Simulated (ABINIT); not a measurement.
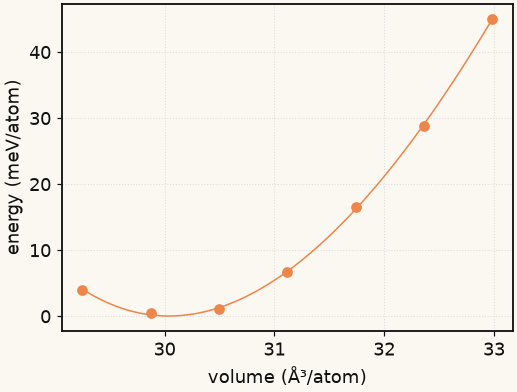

The picture above shows the energy against volume for Bi, space group Im-3m (No. 229).

Cell as given: a = 3.432 Å, b = 3.432 Å, c = 3.432 Å, α = 109.47°, β = 109.47°, γ = 109.47°; 1 atom.

How it was computed, with ABINIT 10.8.3: plane-wave DFT, no spin polarisation; energies at scaled volumes of the given cell, shape and fractions fixed, counted from the fit's minimum, third-order Birch-Murnaghan fit. Level: revPBE with D4.

k mesh 9×9×9; occupations Fermi–Dirac; smearing width 0.05 eV; potentials JTH PAW PBE v2.0; wave cutoff 408.2 eV; program settings ecut fine grid 816.342 eV.

What equilibrium volume and bulk modulus follow from the curve?

Answer. A third-order Birch–Murnaghan fit gives V0 = 30.04 Å³/atom, B0 = 59.9 GPa and B′ = 4.9.

Caveats: pressures at fixed basis lie under the slope of the energies; spin-orbit coupling left out, heavy elements; the cutoff is too low for a sound stress, which is left out.

Timing: the revPBE+D4 equation of state behind this took 61 s of wall time on one thread of Arm Neoverse V1. The host was shared with other jobs.
